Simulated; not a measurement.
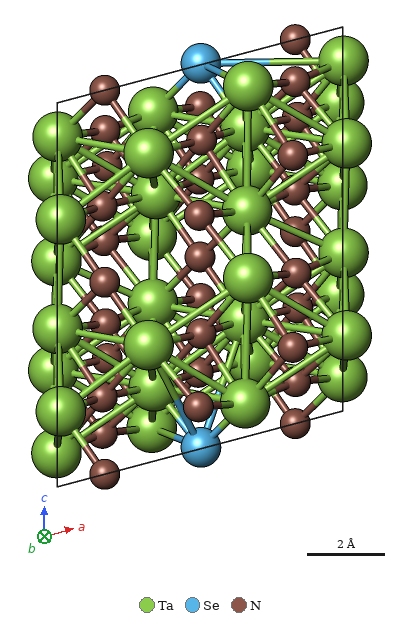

**Figure 1.** The structure as given in the input (ball-and-stick view of the cell of the calculation, along the b axis). An atom can appear more than once, as a periodic image.

Geometry relaxation of Ta$_{24}$SeN$_{29}$ (part 1 of 6)

System: Ta$_{24}$SeN$_{29}$ (defect cell, 54 atoms in the cell).
Method: DFT PBE, scalar-relativistic, plane waves, PAW, spin-polarised.

The structure derives from a Materials Project entry.

**Output**
```
settings of this run that can trade accuracy for cost: output.eigenvalues: false. Do not mix this run's numbers with those of runs without the same settings; the input reference describes each key
Engine: dft, aarch64-unknown-linux-gnu
Pseudopotentials: kind: paw
Pseudopotential: Ta, paw, valence charge 13, recommended cutoff 420 eV (normal), Ta.paw
Pseudopotential: Se, paw, valence charge 16, recommended cutoff 420 eV (normal), Se.paw
Pseudopotential: N, paw, valence charge 5, recommended cutoff 420 eV (normal), N.paw
Functional definition: PBE
  parameter kappa = 0.804
  parameter beta = 0.06672455060314922
  exchange = pbe_x(kappa = kappa, mu = beta*pi^2/3)
  correlation = pbe_c(beta = beta)
Crystal: 54 atoms, lattice volume = 605.741 Å³
Basis set: ecut = 420 eV, 11849 PW (Γ), exchange–correlation on 108×108×144 points (8 copies of the dense FFT grid, shifted against one another)
Bands: 292, of which v1, the nominal top of the filled ones, is band 237 counted from 1 (236 counted from 0)
Symmetry: 1 space group operations
Space group: P1 (ITA 1), of the structure as read, at distance tolerance 8.5e-5 Å
Magnetic group: BNS 1.1 (UNI 1), of the structure as read, at distance tolerance 8.5e-5 Å
k-points: 4
Non-local potential: Ta, projectors of the file, l = 0: 3, l = 1: 2, l = 2: 2, l = 3: 1
Non-local potential: Se, projectors of the file, l = 0: 2, l = 1: 2, l = 2: 3, l = 3: 1
Non-local potential: N, projectors of the file, l = 0: 2, l = 1: 2, l = 2: 1
PAW form: soft (Blöchl's): semilocal exchange-correlation on the pseudo side does not see the compensation charge
PAW one-centre angular grid: Ta, 590 points (default); XC on 64 Gauss nodes
PAW one-centre angular grid: Se, 590 points (default); XC on 64 Gauss nodes
PAW one-centre angular grid: N, 110 points (default); XC on 64 Gauss nodes
Initial density: superposition of atomic densities (chi_scale 0.1, normalization cell, long waves kept (reshape's long-wave potential 0.08 eV rms))
Starting moments: Σ|m| = 2.5 μB on 5 of 54 sites
Initial wavefunctions: pseudopotential atomic-orbital guess
Functional: x = pbe(κ = 0.804, μ = 0.2195149727645171), c = pbe(β = 0.06672455060314922)
SCF iter   1: F=—  HF=-255028.768519 eV  |F-HF|=—  |Δ(HF+E_count)|=         —  Δρ=3.74e-2 (↑3.72e-2 ↓3.74e-2)  dr2=3.73e1  dr2_m=1.13e-1  M=0.841 μB ∫|m|=1.106 μB  β_m=0.30  ethr=3.10e-3  ⟨swp⟩=6.0  Hψ=7975  notcnv=0  defer=145
Mixer restart at iter 1: flushing history
preconditioner: auto → Resta (q_TF=auto, 2.618 Å⁻¹)  ε∞=7.0  [insulator: Δε(μ)=0.061 eV  Ē_g=10.126 eV  σ=0.050 eV  W_gap=0.59  n_scr=192 (ndim 8)  ℏωp=24.8 eV  f_vac=0.000  D(μ)=12.71/eV (n_scr^D=78)  ε∞_Penn≈7.0]
spin=Collinear: Resta preconditioning applied to the charge; magnetization (m = ρ↑ − ρ↓) channel mixes plain (no charge-response kernel on spin).
SCF iter   2: F=—  HF=-255023.984707 eV  |F-HF|=—  |Δ(HF+E_count)|=    4.78e0  Δρ=2.19e-2 (↑2.15e-2 ↓2.19e-2)  dr2=1.07e1  dr2_m=6.14e-2  M=0.839 μB ∫|m|=1.039 μB  β_m=0.45  ethr=3.10e-3  ⟨swp⟩=2.0  Hψ=3631  notcnv=0  defer=393
preconditioner: auto → Kerker (q_TF=auto, 2.618 Å⁻¹)  [metal: Δε(μ)=0.052 eV  Ē_g=9.819 eV  σ=0.050 eV  W_gap=0.46  n_scr=192 (ndim 8)  ℏωp=24.8 eV  f_vac=0.001  D(μ)=13.75/eV (n_scr^D=88)]
spin=Collinear: Kerker preconditioning applied to the charge; magnetization (m = ρ↑ − ρ↓) channel mixes plain (no charge-response kernel on spin).
SCF iter   3: F=—  HF=-255025.152502 eV  |F-HF|=—  |Δ(HF+E_count)|=    1.17e0  Δρ=1.11e-2 (↑1.04e-2 ↓1.11e-2)  dr2=2.75e0  dr2_m=1.70e-2  M=0.525 μB ∫|m|=0.681 μB  β_m=0.73  ethr=2.25e-3  ⟨swp⟩=2.0  Hψ=3460  notcnv=0  defer=393
SCF iter   4: F=—  HF=-255025.589567 eV  |F-HF|=—  |Δ(HF+E_count)|=   4.37e-1  Δρ=2.52e-3 (↑2.44e-3 ↓2.52e-3)  dr2=5.27e-1  dr2_m=1.23e-3  M=0.154 μB ∫|m|=0.232 μB  β_m=0.86  ethr=5.81e-4  ⟨swp⟩=2.5  Hψ=3830  notcnv=0  defer=391
SCF iter   5: F=—  HF=-255025.599710 eV  |F-HF|=—  |Δ(HF+E_count)|=   1.01e-2  Δρ=1.66e-3 (↑1.66e-3 ↓1.62e-3)  dr2=1.03e-1  dr2_m=1.08e-4  M=0.084 μB ∫|m|=0.104 μB  β_m=0.86  ethr=1.11e-4  ⟨swp⟩=2.0  Hψ=3469  notcnv=0  defer=391
SCF iter   6: F=—  HF=-255025.609191 eV  |F-HF|=—  |Δ(HF+E_count)|=         —  Δρ=8.53e-4 (↑8.53e-4 ↓7.98e-4)  dr2=4.37e-2  dr2_m=6.78e-5  M=0.047 μB ∫|m|=0.057 μB  β_m=0.86  ethr=2.17e-5  ⟨swp⟩=2.0  Hψ=4055  notcnv=0  defer=391
SCF iter   7: F=—  HF=-255025.610530 eV  |F-HF|=—  |Δ(HF+E_count)|=   1.34e-3  Δρ=4.02e-4 (↑3.92e-4 ↓4.02e-4)  dr2=1.06e-2  dr2_m=1.60e-5  M=0.025 μB ∫|m|=0.031 μB  β_m=0.93  ethr=9.24e-6  ⟨swp⟩=2.0  Hψ=3041  notcnv=0  defer=391
SCF iter   8: F=—  HF=-255025.614980 eV  |F-HF|=—  |Δ(HF+E_count)|=   4.45e-3  Δρ=2.55e-4 (↑2.55e-4 ↓2.51e-4)  dr2=3.08e-3  dr2_m=2.20e-6  M=0.007 μB ∫|m|=0.011 μB  β_m=0.92  ethr=2.24e-6  ⟨swp⟩=2.0  Hψ=3404  notcnv=0  defer=391
SCF iter   9: F=—  HF=-255025.615555 eV  |F-HF|=—  |Δ(HF+E_count)|=   5.75e-4  Δρ=1.00e-4 (↑1.00e-4 ↓8.21e-5)  dr2=2.99e-4  dr2_m=2.45e-6  M=0.001 μB ∫|m|=0.007 μB  β_m=0.96  ethr=6.51e-7  ⟨swp⟩=2.0  Hψ=3384  notcnv=0  defer=391
SCF iter  10: F=—  HF=-255025.615718 eV  |F-HF|=—  |Δ(HF+E_count)|=   1.63e-4  Δρ=4.61e-5 (↑4.01e-5 ↓4.61e-5)  dr2=6.79e-5  dr2_m=2.58e-7  M=0.001 μB ∫|m|=0.003 μB  β_m=0.93  ethr=6.31e-8  ⟨swp⟩=2.0  Hψ=4040  notcnv=0  defer=391
SCF iter  11: F=—  HF=-255025.615732 eV  |F-HF|=—  |Δ(HF+E_count)|=   1.35e-5  Δρ=2.20e-5 (↑1.96e-5 ↓2.20e-5)  dr2=1.95e-5  dr2_m=7.73e-8  M=0.001 μB ∫|m|=0.002 μB  β_m=0.96  ethr=1.44e-8  ⟨swp⟩=2.0  Hψ=4040  notcnv=0  defer=391
SCF iter  12: F=-255025.615730 eV  HF=-255025.615734 eV  |F-HF|=4.22e-6  |Δ(HF+E_count)|=   2.21e-6  Δρ=1.11e-5 (↑1.11e-5 ↓1.03e-5)  dr2=6.77e-6  dr2_m=1.50e-8  M=0.000 μB ∫|m|=0.001 μB  ethr=4.13e-9  ⟨swp⟩=1.0  Hψ=6408  notcnv=0
WARN: the starting moments were not kept: the SCF closed with an absolute magnetisation of 1.2e-3 μB, where they sum to 2.5 μB in size (5 sites). That is at most 0.1 of that sum. Measured as dr2_m measures the in/out step, that magnetisation stands 3.2e-8 eV from none, at or under the dr2_threshold of 6.3e-5 eV: it is no larger than a step whose dr2_m would equal this threshold. The system may hold no moment; this SCF shows only that its start led to no more than that. To try another start: raise the starting moments (crystal.atoms[].spin, magnetization.per_species, magnetization.initial_magnetization, or on a non-collinear deck that types none of these the spinor_matrix: blocks that start its atoms; where the total moment is fixed, keep their sum and leave initial_magnetization as it is; typed ones take the place of any that the run laid by itself, positive ones on a crystal's lanthanoids without a Hubbard term where scf.initial_density.shell_occupations: [] is typed) or, if the notice of its spin-set hold's release reads "site moments contracting" or "site moments show no strong build", lengthen the hold (scf.mixing.spin_hold: { on: { confirm: 4 } }). Each may lead to a state that holds a moment. A second SCF, from the converged charge density, with the starting moments and any scf.initial_density.shell_occupations laid on it anew, would have followed, and was not run: the deck does not ask for one (magnetization.retry_lost_moments is false, the default). To let it run, set magnetization.retry_lost_moments: true and run the deck again, where that key's refused combinations let it; where memory then withholds it, that run's warning says so.
SCF 1 converged in 12 iterations: F = -255025.615730 eV  dr2 = 6.77e-6
  greatest PAW one-centre occupation: 1.000 electrons in one spin orbital (limit 2), on the Se atom at site 24 (counted from 0), in its partial waves of l = 2
relax step   1: F+E_penalty+E_count = -255025.61572963 eV  Δ(F+E_penalty+E_count) = +0.000e0 eV  max|allowed force component| = 1.680e1 eV/Å  Δτ_max = 0.0000 Å  (12 SCF iters, dr2 threshold 6.25e-5 eV, accepted)
Initial density: handed on by an earlier stage of this run
Starting moments: Σ|m| = 2.5 μB on 5 of 54 sites; this step starts from the density that it was given
Initial wavefunctions: those handed on with the density
iter 1 solved again at ethr=2.57e-4 eV; its pass at ethr=3.10e-3 eV (dr2=1.22e0 eV) is discarded
SCF iter   1: F=—  HF=-255030.439238 eV  |F-HF|=—  |Δ(HF+E_count)|=         —  Δρ=5.67e-3 (↑4.85e-3 ↓5.67e-3)  dr2=1.24e0  dr2_m=2.75e-2  M=-0.008 μB ∫|m|=0.063 μB  β_m=0.30  ethr=2.57e-4  ⟨swp⟩=1.2  Hψ=8090  notcnv=0  defer=380
preconditioner: auto → Kerker (q_TF=auto, 2.618 Å⁻¹)  [metal: Δε(μ)=0.031 eV  Ē_g=9.628 eV  σ=0.050 eV  W_gap=0.34  n_scr=192 (ndim 8)  ℏωp=24.8 eV  f_vac=0.017  D(μ)=12.94/eV (n_scr^D=78)]
spin=Collinear: Kerker preconditioning applied to the charge; magnetization (m = ρ↑ − ρ↓) channel mixes plain (no charge-response kernel on spin).
SCF iter   2: F=—  HF=-255030.570613 eV  |F-HF|=—  |Δ(HF+E_count)|=   1.31e-1  Δρ=4.16e-3 (↑3.51e-3 ↓4.16e-3)  dr2=8.32e-1  dr2_m=1.42e-2  M=-0.007 μB ∫|m|=0.049 μB  β_m=0.65  ethr=2.57e-4  ⟨swp⟩=1.0  Hψ=2336  notcnv=0  defer=380
SCF iter   3: F=—  HF=-255030.624649 eV  |F-HF|=—  |Δ(HF+E_count)|=   5.40e-2  Δρ=9.78e-4 (↑9.65e-4 ↓9.78e-4)  dr2=1.51e-1  dr2_m=1.12e-5  M=-0.003 μB ∫|m|=0.007 μB  β_m=0.68  ethr=1.76e-4  ⟨swp⟩=2.9  Hψ=3532  notcnv=0  defer=380
SCF iter   4: F=—  HF=-255030.586185 eV  |F-HF|=—  |Δ(HF+E_count)|=   3.85e-2  Δρ=6.84e-4 (↑6.40e-4 ↓6.84e-4)  dr2=1.23e-2  dr2_m=2.53e-4  M=-0.001 μB ∫|m|=0.006 μB  β_m=0.80  ethr=3.20e-5  ⟨swp⟩=2.0  Hψ=4090  notcnv=0  defer=380
SCF iter   5: F=—  HF=-255030.606564 eV  |F-HF|=—  |Δ(HF+E_count)|=   2.04e-2  Δρ=2.27e-4 (↑2.27e-4 ↓2.27e-4)  dr2=2.58e-3  dr2_m=2.41e-7  M=-0.001 μB ∫|m|=0.001 μB  β_m=0.90  ethr=2.60e-6  ⟨swp⟩=2.0  Hψ=4404  notcnv=0  defer=380
SCF iter   6: F=—  HF=-255030.606751 eV  |F-HF|=—  |Δ(HF+E_count)|=   1.87e-4  Δρ=9.93e-5 (↑9.92e-5 ↓9.93e-5)  dr2=7.84e-4  dr2_m=5.52e-9  M=-0.000 μB ∫|m|=0.001 μB  β_m=0.87  ethr=5.46e-7  ⟨swp⟩=2.0  Hψ=4038  notcnv=0  defer=380
SCF iter   7: F=—  HF=-255030.606721 eV  |F-HF|=—  |Δ(HF+E_count)|=   3.03e-5  Δρ=5.07e-5 (↑5.05e-5 ↓5.07e-5)  dr2=1.92e-4  dr2_m=9.94e-9  M=-0.000 μB ∫|m|=0.000 μB  β_m=0.93  ethr=1.66e-7  ⟨swp⟩=2.0  Hψ=3100  notcnv=0  defer=380
SCF iter   8: F=—  HF=-255030.606731 eV  |F-HF|=—  |Δ(HF+E_count)|=   9.82e-6  Δρ=3.36e-5 (↑3.36e-5 ↓3.35e-5)  dr2=7.12e-5  dr2_m=8.73e-10  M=-0.000 μB ∫|m|=0.000 μB  β_m=0.91  ethr=4.06e-8  ⟨swp⟩=2.0  Hψ=3398  notcnv=0  defer=380
SCF iter   9: F=-255030.606718 eV  HF=-255030.606731 eV  |F-HF|=1.25e-5  |Δ(HF+E_count)|=   2.44e-7  Δρ=1.76e-5 (↑1.74e-5 ↓1.76e-5)  dr2=1.97e-5  dr2_m=4.91e-9  M=-0.000 μB ∫|m|=0.000 μB  ethr=1.51e-8  ⟨swp⟩=1.4  Hψ=5785  notcnv=0
the starting moments were not kept: the SCF closed with an absolute magnetisation of 5.8e-5 μB, where they sum to 2.5 μB in size (5 sites). That is at most 0.1 of that sum. Measured as dr2_m measures the in/out step, that magnetisation stands 7.5e-11 eV from none, at or under the dr2_threshold of 1.0e-4 eV: it is no larger than a step whose dr2_m would equal this threshold.
SCF 2 converged in 9 iterations: F = -255030.606718 eV  dr2 = 1.97e-5
relax step   2: F+E_penalty+E_count = -255030.60671840 eV  Δ(F+E_penalty+E_count) = -4.991e0 eV  max|allowed force component| = 4.780e0 eV/Å  Δτ_max = 0.1980 Å  (9 SCF iters, dr2 threshold 1.00e-4 eV, accepted)
[... from here on the SCF iterations and repeated set-up lines of each step are left out, up to the last step ...]
SCF 3 converged in 9 iterations: F = -255031.484012 eV  dr2 = 9.41e-6
relax step   3: F+E_penalty+E_count = -255031.48401248 eV  Δ(F+E_penalty+E_count) = -8.773e-1 eV  max|allowed force component| = 2.861e0 eV/Å  Δτ_max = 0.2000 Å  (9 SCF iters, dr2 threshold 1.00e-4 eV, accepted)
SCF 4 converged in 9 iterations: F = -255032.567881 eV  dr2 = 9.68e-5
relax step   4: F+E_penalty+E_count = -255032.56788076 eV  Δ(F+E_penalty+E_count) = -1.084e0 eV  max|allowed force component| = 9.629e-1 eV/Å  Δτ_max = 0.1241 Å  (9 SCF iters, dr2 threshold 1.00e-4 eV, accepted)
SCF 5 converged in 9 iterations: F = -255031.731548 eV  dr2 = 1.76e-5
relax step   5: F+E_penalty+E_count = -255031.73154763 eV  Δ(F+E_penalty+E_count) = +8.363e-1 eV  max|allowed force component| = 1.576e0 eV/Å  Δτ_max = 0.1960 Å  (9 SCF iters, dr2 threshold 1.00e-4 eV, rejected (line search))
SCF 6 converged in 16 iterations: F = -255032.837814 eV  dr2 = 5.06e-8
relax step   6: F+E_penalty+E_count = -255032.83781380 eV  Δ(F+E_penalty+E_count) = -2.699e-1 eV  max|allowed force component| = 7.717e-1 eV/Å  Δτ_max = 0.0673 Å  (16 SCF iters, accepted)
SCF 7 converged in 9 iterations: F = -255032.887328 eV  dr2 = 1.03e-5
relax step   7: F+E_penalty+E_count = -255032.88732811 eV  Δ(F+E_penalty+E_count) = -4.951e-2 eV  max|allowed force component| = 9.679e-1 eV/Å  Δτ_max = 0.0972 Å  (9 SCF iters, dr2 threshold 6.74e-5 eV, accepted)
SCF 8 converged in 8 iterations: F = -255033.111260 eV  dr2 = 6.71e-5
relax step   8: F+E_penalty+E_count = -255033.11126002 eV  Δ(F+E_penalty+E_count) = -2.239e-1 eV  max|allowed force component| = 4.352e-1 eV/Å  Δτ_max = 0.0572 Å  (8 SCF iters, dr2 threshold 1.00e-4 eV, accepted)
SCF 9 converged in 9 iterations: F = -255032.759430 eV  dr2 = 3.06e-5
relax step   9: F+E_penalty+E_count = -255032.75942971 eV  Δ(F+E_penalty+E_count) = +3.518e-1 eV  max|allowed force component| = 7.840e-1 eV/Å  Δτ_max = 0.1650 Å  (9 SCF iters, dr2 threshold 3.83e-5 eV, rejected (line search))
SCF 10 converged in 13 iterations: F = -255033.182632 eV  dr2 = 1.40e-8
relax step  10: F+E_penalty+E_count = -255033.18263225 eV  Δ(F+E_penalty+E_count) = -7.137e-2 eV  max|allowed force component| = 8.160e-2 eV/Å  Δτ_max = 0.0495 Å  (13 SCF iters, accepted)
SCF 11 converged in 10 iterations: F = -255033.184959 eV  dr2 = 6.34e-8
relax step  11: F+E_penalty+E_count = -255033.18495901 eV  Δ(F+E_penalty+E_count) = -2.327e-3 eV  max|allowed force component| = 6.157e-2 eV/Å  Δτ_max = 0.0075 Å  (10 SCF iters, accepted)
SCF 12 converged in 9 iterations: F = -255033.186621 eV  dr2 = 1.37e-8
relax step  12: F+E_penalty+E_count = -255033.18662067 eV  Δ(F+E_penalty+E_count) = -1.662e-3 eV  max|allowed force component| = 1.540e-2 eV/Å  Δτ_max = 0.0038 Å  (9 SCF iters, accepted)
SCF 13 converged in 6 iterations: F = -255033.186748 eV  dr2 = 9.21e-8
relax step  13: F+E_penalty+E_count = -255033.18674831 eV  Δ(F+E_penalty+E_count) = -1.276e-4 eV  max|allowed force component| = 8.346e-3 eV/Å  Δτ_max = 0.0018 Å  (6 SCF iters, accepted)
SCF 14 converged in 6 iterations: F = -255033.186820 eV  dr2 = 4.13e-8
relax step  14: F+E_penalty+E_count = -255033.18682050 eV  Δ(F+E_penalty+E_count) = -7.219e-5 eV  max|allowed force component| = 8.265e-3 eV/Å  Δτ_max = 0.0045 Å  (6 SCF iters, accepted)
SCF 15 converged in 6 iterations: F = -255033.186917 eV  dr2 = 7.91e-8
relax step  15: F+E_penalty+E_count = -255033.18691704 eV  Δ(F+E_penalty+E_count) = -9.655e-5 eV  max|allowed force component| = 1.368e-2 eV/Å  Δτ_max = 0.0114 Å  (6 SCF iters, accepted)
SCF iter   1: F=—  HF=-255033.185899 eV  |F-HF|=—  |Δ(HF+E_count)|=         —  Δρ=2.18e-3 (↑2.18e-3 ↓6.04e-4)  dr2=1.48e-2  dr2_m=9.45e-3  M=0.000 μB ∫|m|=0.010 μB  β_m=0.65  ethr=3.08e-5  ⟨swp⟩=3.2  Hψ=4750  notcnv=0  defer=392
preconditioner: auto → Resta (q_TF=auto, 2.618 Å⁻¹)  ε∞=7.6  [insulator: Δε(μ)=0.121 eV  Ē_g=9.683 eV  σ=0.050 eV  W_gap=0.91  n_scr=192 (ndim 8)  ℏωp=24.8 eV  f_vac=0.016  D(μ)=3.36/eV (n_scr^D=10)  ε∞_Penn≈7.6]
spin=Collinear: Resta preconditioning applied to the charge; magnetization (m = ρ↑ − ρ↓) channel mixes plain (no charge-response kernel on spin).
SCF iter   2: F=—  HF=-255033.186918 eV  |F-HF|=—  |Δ(HF+E_count)|=   1.02e-3  Δρ=7.74e-4 (↑7.74e-4 ↓2.79e-4)  dr2=1.61e-3  dr2_m=1.31e-3  M=0.000 μB ∫|m|=0.005 μB  β_m=0.60  ethr=3.13e-6  ⟨swp⟩=2.0  Hψ=4398  notcnv=0  defer=392
SCF iter   3: F=—  HF=-255033.187307 eV  |F-HF|=—  |Δ(HF+E_count)|=   3.89e-4  Δρ=2.27e-4 (↑2.27e-4 ↓1.27e-4)  dr2=4.50e-4  dr2_m=1.33e-4  M=0.000 μB ∫|m|=0.002 μB  β_m=0.67  ethr=3.40e-7  ⟨swp⟩=2.4  Hψ=4039  notcnv=0  defer=392
SCF iter   4: F=—  HF=-255033.187402 eV  |F-HF|=—  |Δ(HF+E_count)|=   9.50e-5  Δρ=4.73e-5 (↑2.66e-5 ↓4.73e-5)  dr2=4.91e-5  dr2_m=2.50e-6  M=0.000 μB ∫|m|=0.001 μB  β_m=0.82  ethr=9.52e-8  ⟨swp⟩=2.0  Hψ=4036  notcnv=0  defer=392
SCF iter   5: F=—  HF=-255033.187410 eV  |F-HF|=—  |Δ(HF+E_count)|=   7.76e-6  Δρ=1.84e-5 (↑1.60e-5 ↓1.84e-5)  dr2=2.54e-5  dr2_m=1.06e-7  M=0.000 μB ∫|m|=0.000 μB  β_m=0.78  ethr=1.04e-8  ⟨swp⟩=2.4  Hψ=3611  notcnv=0  defer=392
SCF iter   6: F=—  HF=-255033.187408 eV  |F-HF|=—  |Δ(HF+E_count)|=   2.28e-6  Δρ=4.50e-6 (↑4.50e-6 ↓4.33e-6)  dr2=1.17e-6  dr2_m=1.84e-9  M=-0.000 μB ∫|m|=0.000 μB  β_m=0.83  ethr=5.37e-9  ⟨swp⟩=2.0  Hψ=2947  notcnv=0  defer=392
SCF iter   7: F=—  HF=-255033.187408 eV  |F-HF|=—  |Δ(HF+E_count)|=   1.81e-7  Δρ=2.72e-6 (↑2.72e-6 ↓2.70e-6)  dr2=3.92e-7  dr2_m=1.82e-10  M=-0.000 μB ∫|m|=0.000 μB  β_m=0.85  ethr=2.47e-10  ⟨swp⟩=2.0  Hψ=4022  notcnv=0  defer=392
SCF iter   8: F=—  HF=-255033.187408 eV  |F-HF|=—  |Δ(HF+E_count)|=   5.46e-8  Δρ=9.31e-7 (↑9.31e-7 ↓9.23e-7)  dr2=5.24e-8  dr2_m=1.38e-11  M=-0.000 μB ∫|m|=0.000 μB  β_m=0.92  ethr=8.29e-11  ⟨swp⟩=2.0  Hψ=3178  notcnv=0  defer=392
SCF iter   9: F=-255033.187408 eV  HF=-255033.187408 eV  |F-HF|=3.14e-8  |Δ(HF+E_count)|=   2.12e-8  Δρ=7.43e-7 (↑7.42e-7 ↓7.43e-7)  dr2=4.01e-8  dr2_m=9.65e-13  M=-0.000 μB ∫|m|=0.000 μB  ethr=1.11e-11  ⟨swp⟩=2.0  Hψ=6711  notcnv=0
the starting moments were not kept: the SCF closed with an absolute magnetisation of 2.2e-6 μB, where they sum to 2.5 μB in size (5 sites). That is at most 0.1 of that sum. Measured as dr2_m measures the in/out step, that magnetisation stands 7.4e-14 eV from none, at or under the dr2_threshold of 1.0e-7 eV: it is no larger than a step whose dr2_m would equal this threshold.
SCF 16 converged in 9 iterations: F = -255033.187408 eV  dr2 = 4.01e-8
relax step  16: F+E_penalty+E_count = -255033.18740787 eV  Δ(F+E_penalty+E_count) = -4.908e-4 eV  max|allowed force component| = 3.939e-2 eV/Å  Δτ_max = 0.0609 Å  (9 SCF iters, accepted)
```

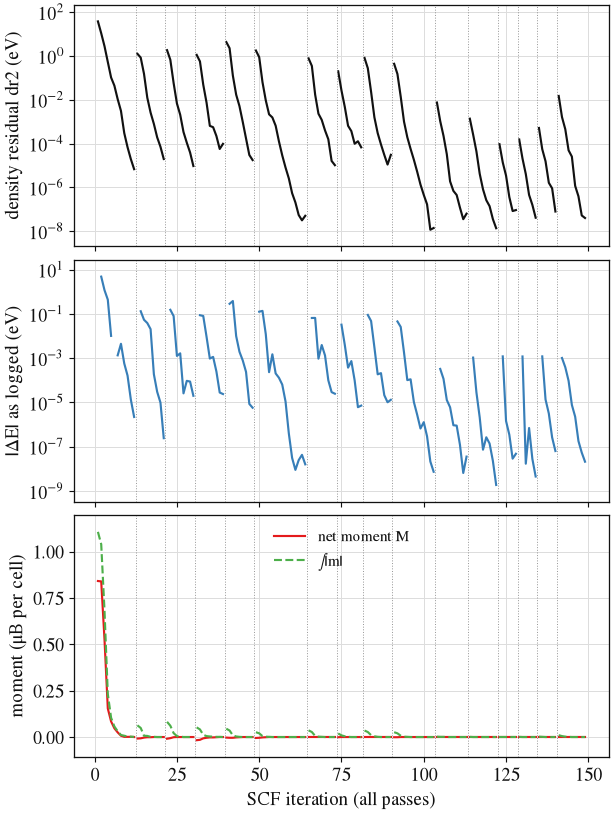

**Figure 2.** Convergence of the self-consistent field: density residual dr2, size of the energy change and magnetic moment against the SCF iteration. The dotted lines part the SCF passes of the relaxation: geometry steps, rejected trials and re-solves on a re-selected basis. The 16 passes take 6 to 16 iterations each, 149 in all. The net moment goes from 0.8 to 0.0 μB per cell, and ∫|m| falls to zero.

The run behind this (54 atoms in its input) needed 10 min (wall time) on 8 threads of Arm Neoverse N1, with a peak memory of 5.4 GiB. The command was `dft run input.yaml --threads 8 --pin off --max-ram 16384MiB --backend cpu --events-out ev --progress --plain --runs-dir out`. The host was shared with other jobs. The program was a development build.
